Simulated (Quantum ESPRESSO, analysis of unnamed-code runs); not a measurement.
# V_O in MgO (Fm-3m): configuration coordinates (+1/0) (Quantum ESPRESSO), part 2 of 2

How strongly does a change of charge (+1/0) at V_O couple to the lattice of MgO (Fm-3m)? Model: a cell of 54 host atoms with 1 O taken out.

Quantum ESPRESSO 7.5; Quantum ESPRESSO plane-wave DFT, PBEsol, GBRV 1.5 PBEsol potentials; two charge states of a defect supercell and the line between their minima.

So far: The starting structure; Relaxation at charge +1.

## 3. Relaxation at charge 0

Level of this step: Quantum ESPRESSO plane-wave DFT, PBEsol, GBRV 1.5 PBEsol potentials; relaxation of all atoms of a defect supercell at fixed charge in a uniform background (Quantum ESPRESSO).

The state with one electron more starts from the ideal cell with other random displacements.

pw.in

```
&CONTROL
  calculation = 'relax'
  prefix = 'pwscf'
  outdir = './tmp'
  pseudo_dir = './pseudo'
  tprnfor = .true.
  disk_io = 'low'
  nstep = 90
  forc_conv_thr = 0.00047
  etot_conv_thr = 0.0001
/
&SYSTEM
  ibrav = 0
  nat = 53
  ntyp = 2
  ecutwfc = 45
  ecutrho = 360
  nbnd = 221
  occupations = 'smearing'
  smearing = 'fd'
  degauss = 0.00073499
  nosym = .true.
/
&ELECTRONS
  conv_thr = 5d-08
  electron_maxstep = 100
  mixing_beta = 0.5
/
&IONS
  ion_dynamics = 'bfgs'
/
ATOMIC_SPECIES
Mg    24.3050 mg_pbesol_v1.4.uspp.F.UPF
O     15.9990 o_pbesol_v1.2.uspp.F.UPF
CELL_PARAMETERS angstrom
   0.0000000000    6.3223203595    6.3223203595
   6.3223203595    0.0000000000    6.3223203595
   6.3223203595    6.3223203595    0.0000000000
ATOMIC_POSITIONS crystal
Mg    -0.0000540161    0.0008543385   -0.0024468706
O      0.1630250230    0.1698135825    0.1668585698
[... 25 atom lines left out ...]
Mg     0.3346630422    0.3318079407    0.6671002280
[... 3 atom lines left out ...]
Mg     0.3304163042    0.6668017764    0.3363621566
[... 1 atom line left out ...]
Mg     0.3332585260    0.6668325804    0.6666146334
[... 9 atom lines left out ...]
Mg     0.6647082037    0.3309814603    0.3343678548
[... 1 atom line left out ...]
Mg     0.6662594654    0.3342517922    0.6673352006
[... 3 atom lines left out ...]
Mg     0.6657350642    0.6667769366    0.3344252027
[... 2 atom lines left out ...]
O      0.8310343314    0.8350738417    0.8318528427
K_POINTS gamma
```

Started as:

```bash
OMP_NUM_THREADS=1 mpirun -n 4 pw.x -in pw.in > pw.out
```

Output:

```text
[shortened: banners, details of potentials and solvers, and blank lines are left out]
[banner, memory and clock lines left out]
     gamma-point specific algorithms are used
     one sub-group per band group will be used
     bravais-lattice index     =            0
     lattice parameter (alat)  =      16.8963  a.u.
     unit-cell volume          =    3410.7987 (a.u.)^3
     number of atoms/cell      =           53
     number of atomic types    =            2
     number of electrons       =       426.00
     number of Kohn-Sham states=          221
     kinetic-energy cutoff     =      45.0000  Ry
     charge density cutoff     =     360.0000  Ry
     scf convergence threshold =      5.0E-08
     mixing beta               =       0.5000
     number of iterations used =            8  plain     mixing
     energy convergence thresh.=      1.0E-04
     force convergence thresh. =      4.7E-04
     Exchange-correlation= SLA  PW   PSX  PSC
                           (   1   4  10   8   0   0   0)
     nstep                     =           90
     crystal axes: (cart. coord. in units of alat)
               a(1) = (   0.000000   0.707107   0.707107 )
               a(2) = (   0.707107   0.000000   0.707107 )
               a(3) = (   0.707107   0.707107   0.000000 )
     PseudoPot. # 1 for Mg read from file:
     mg_pbesol_v1.4.uspp.F.UPF
     Pseudo is Ultrasoft, Zval = 10.0
[...]
PseudoPot. # 2 for O  read from file:
     o_pbesol_v1.2.uspp.F.UPF
     Pseudo is Ultrasoft + core correction, Zval =  6.0
[...]
atomic species   valence    mass     pseudopotential
[...]
iteration # 10     ecut=    45.00 Ry     beta= 0.50
[...]
k = 0.0000 0.0000 0.0000 (  8631 PWs)   bands (ev):
   -64.5339 -64.5165 -64.5067 -64.4913 -64.4727 -64.4684 -64.4636 -64.4498
[...]
the Fermi energy is    10.2711 ev
!    total energy              =   -4222.63051026 Ry
     estimated scf accuracy    <       0.00000001 Ry
[...]
convergence has been achieved in  10 iterations
     Forces acting on atoms (cartesian axes, Ry/au):
     atom    1 type  1   force =     0.00245937    0.00304989   -0.00195581
[...]
Total force =     0.094231     Total SCF correction =     0.000179
[...]
number of scf cycles    =   1
     number of bfgs steps    =   0
     energy             new  =   -4222.6305102622 Ry
     new trust radius        =       0.0288292925 bohr
[...]
ATOMIC_POSITIONS (crystal)
Mg              -0.0001111536        0.0007477750       -0.0021344581
[...]
Self-consistent Calculation
[...]
k = 0.0000 0.0000 0.0000 (  8631 PWs)   bands (ev):
   -64.4149 -64.4126 -64.4123 -64.4115 -64.4105 -64.4102 -64.4093 -64.3858
[...]
the Fermi energy is    10.2482 ev
!    total energy              =   -4222.64525970 Ry
[...]
convergence has been achieved in   6 iterations
     Forces acting on atoms (cartesian axes, Ry/au):
     atom    1 type  1   force =    -0.00001367   -0.00005145    0.00019863
[...]
Total force =     0.002391     Total SCF correction =     0.000023
[...]
bfgs converged in  10 scf cycles and   9 bfgs steps
[...]
End of BFGS Geometry Optimization
     Final energy             =   -4222.6452596982 Ry
[...]
ATOMIC_POSITIONS (crystal)
Mg              -0.0002586686        0.0002850361       -0.0003850238
```

The steps of the relaxation:

| step | energy less that of the first step (eV) |
| --- | --- |
| 0 | 0.0000 |
| 1 | -0.0985 |
| 2 | -0.1632 |
| 3 | -0.1910 |
| 4 | -0.1950 |
| 5 | -0.1981 |
| 6 | -0.1993 |
| 7 | -0.2000 |
| 8 | -0.2005 |
| 9 | -0.2007 |

The atoms that moved most (Å):

| atom | dx | dy | dz | length |
| --- | --- | --- | --- | --- |
| O31 | 0.028 | 0.041 | 0.011 | 0.051 |
| O16 | -0.025 | -0.030 | 0.017 | 0.043 |
| O26 | -0.034 | 0.014 | -0.013 | 0.039 |
| Mg32 | -0.020 | -0.028 | 0.018 | 0.039 |
| O14 | 0.006 | -0.029 | 0.019 | 0.036 |
| Mg40 | -0.006 | 0.034 | -0.003 | 0.035 |
| Mg17 | 0.026 | -0.015 | 0.016 | 0.034 |
| Mg44 | -0.016 | 0.002 | 0.029 | 0.033 |

Levels next to the filling edge at the end (bands from 1, the run's own zero):

| spin | band | energy (eV) | filled by count |
| --- | --- | --- | --- |
| both | 209 | 7.106 | yes |
| both | 210 | 7.535 | yes |
| both | 211 | 7.536 | yes |
| both | 212 | 7.536 | yes |
| both | 213 | 9.651 | yes |
| both | 214 | 12.725 | no |
| both | 215 | 14.399 | no |
| both | 216 | 14.400 | no |
| both | 217 | 14.401 | no |
| both | 218 | 15.125 | no |

First to last step the energy falls by 0.201 eV; the largest move, 0.05 Å, is that of O31.

## 4. Single points along the line

The straight line between the two minima reduces the change of structure to one coordinate; points past both ends test how harmonic the wells are.

R(λ) = R₀ + λ (R₁ − R₀), centre of mass held: λ = 0 is the minimum of charge 0, λ = 1 that of charge +1. One of the runs, charge +1 at λ = 0:

pw.in

```
&CONTROL
  calculation = 'scf'
  prefix = 'pwscf'
  outdir = './tmp'
  pseudo_dir = './pseudo'
  tprnfor = .true.
  disk_io = 'low'
/
&SYSTEM
  ibrav = 0
  nat = 53
  ntyp = 2
  ecutwfc = 45
  ecutrho = 360
  nbnd = 221
  occupations = 'smearing'
  smearing = 'fd'
  degauss = 0.00073499
  nspin = 2
  starting_magnetization(1) = 0.05
  starting_magnetization(2) = 0.0833
  tot_magnetization = 1
  tot_charge = 1
  nosym = .true.
/
&ELECTRONS
  conv_thr = 5d-08
  electron_maxstep = 100
  mixing_beta = 0.3
  startingpot = 'file'
  startingwfc = 'file'
/
ATOMIC_SPECIES
Mg    24.3050 mg_pbesol_v1.4.uspp.F.UPF
O     15.9990 o_pbesol_v1.2.uspp.F.UPF
CELL_PARAMETERS angstrom
   0.0000000000    6.3223203595    6.3223203595
   6.3223203595    0.0000000000    6.3223203595
   6.3223203595    6.3223203595    0.0000000000
ATOMIC_POSITIONS crystal
Mg    -0.0002586686    0.0002850361   -0.0003850238
O      0.1663625113    0.1668928453    0.1662180298
[... 25 atom lines left out ...]
Mg     0.3312509138    0.3316434023    0.6681624946
[... 3 atom lines left out ...]
Mg     0.3311863249    0.6688900968    0.3311729949
[... 1 atom line left out ...]
Mg     0.3312741763    0.6686821992    0.6683981458
[... 9 atom lines left out ...]
Mg     0.6683278939    0.3318803576    0.3310035222
[... 1 atom line left out ...]
Mg     0.6683170982    0.3318985196    0.6680847133
[... 3 atom lines left out ...]
Mg     0.6683420179    0.6690164795    0.3310018978
[... 2 atom lines left out ...]
O      0.8331935008    0.8337983033    0.8331127099
K_POINTS gamma
```

Output:

```text
[shortened: banners, details of potentials and solvers, and blank lines are left out]
[banner, memory and clock lines left out]
     gamma-point specific algorithms are used
     one sub-group per band group will be used
     bravais-lattice index     =            0
     lattice parameter (alat)  =      16.8963  a.u.
     unit-cell volume          =    3410.7987 (a.u.)^3
     number of atoms/cell      =           53
     number of atomic types    =            2
     number of electrons       =       425.00 (up: 213.00, down: 212.00)
     number of Kohn-Sham states=          221
     kinetic-energy cutoff     =      45.0000  Ry
     charge density cutoff     =     360.0000  Ry
     scf convergence threshold =      5.0E-08
     mixing beta               =       0.3000
     number of iterations used =            8  plain     mixing
     Exchange-correlation= SLA  PW   PSX  PSC
                           (   1   4  10   8   0   0   0)
     crystal axes: (cart. coord. in units of alat)
[...]
total energy              =   -4218.98423781 Ry
     estimated scf accuracy    <      44.03908976 Ry
     total magnetization       =     1.00 Bohr mag/cell
[...]
iteration # 15     ecut=    45.00 Ry     beta= 0.30
[...]
k = 0.0000 0.0000 0.0000 (  8631 PWs)   bands (ev):
   -64.8918 -64.8897 -64.8885 -64.8883 -64.8868 -64.8857 -64.2407 -64.2385
[...]
k = 0.0000 0.0000 0.0000 (  8631 PWs)   bands (ev):
   -64.8803 -64.8783 -64.8772 -64.8770 -64.8754 -64.8743 -64.2407 -64.2385
[...]
the spin up/dw Fermi energies are    10.3836    9.1274 ev
!    total energy              =   -4223.33936977 Ry
     estimated scf accuracy    <       0.00000003 Ry
[...]
total magnetization       =     1.00 Bohr mag/cell
     absolute magnetization    =     1.04 Bohr mag/cell
     convergence has been achieved in  15 iterations
     Forces acting on atoms (cartesian axes, Ry/au):
     atom    1 type  1   force =    -0.00000923   -0.00003600    0.00017911
[...]
Total force =     0.175574     Total SCF correction =     0.000754
```

Energies over each state's relaxed minimum (eV):

| λ | Q (amu½ Å) | charge +1 | charge 0 |
| --- | --- | --- | --- |
| -0.5 | -0.538 | 1.0887 | 0.1130 |
| 0 | 0.000 | 0.4820 | 0.0000 |
| 0.33 | 0.355 | 0.2155 | 0.0464 |
| 0.67 | 0.721 | 0.0518 | 0.1891 |
| 1 | 1.076 | 0.0000 | 0.4145 |
| 1.5 | 1.613 | 0.1206 | 0.9072 |

## 5. Configuration-coordinate diagram

Each curve is fitted by a parabola E = ½ Ω² Q² through its minimum; S = relaxation energy / ħΩ.

ΔQ = 1.076 amu½ Å, ΔR = 0.227 Å, modal mass 22.4 amu.

| state | ħΩ (meV) | relaxation energy (eV) | S | largest miss (meV) |
| --- | --- | --- | --- | --- |
| charge +1 | 59.1 | 0.482 | 8.16 | 1.5 |
| charge 0 | 54.2 | 0.414 | 7.65 | 11.5 |

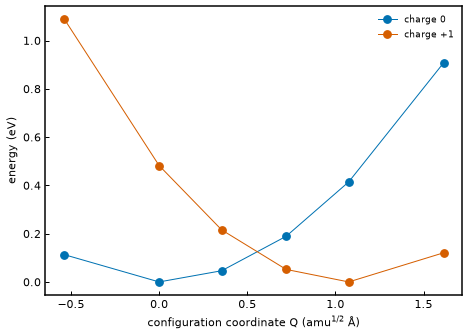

The computed points of both states, each from its own minimum.

## 6. Outcome

- ΔQ: 1.08 amu½ Å
- relaxation energy of charge plus 1: 0.48 eV
- relaxation energy of charge 0: 0.41 eV
- Huang–Rhys factor of charge 0: 7.7

The change of charge moves the atoms by ΔQ = 1.08 amu½ Å, and the cell's lattice takes up 0.48 eV (charge +1) and 0.41 eV (charge 0). From the minimum of charge 0 to that of charge +1 the largest moves are about 0.08 Å, by 6 Mg atoms, 2.1 Å from the defect's centre. These are differences at fixed charge from uncorrected cell energies; ions beyond the cell can't answer, so in an ionic host they are too small. No level is placed here, since that needs the host's edges and a correction. Limits: one start from small random displacements, which can miss a deeper distorted minimum; one cell of 53 atoms at the zone centre, images 8.9 Å apart; that one point can miss the host's band edges, so a level near an edge may be bound by the sampling alone; PBEsol makes the gap too small and tends to spread out bound carriers.

[Logs are printed without paths, hosts, clocks, repeated set-up lines and the standing remarks that a program may print on its own settings, such as how far it seeks lower states.]

[Hosts, paths, dates, database ids (printed as entryN), source tags and the programs' standing remarks are cut or masked in the printed files.]
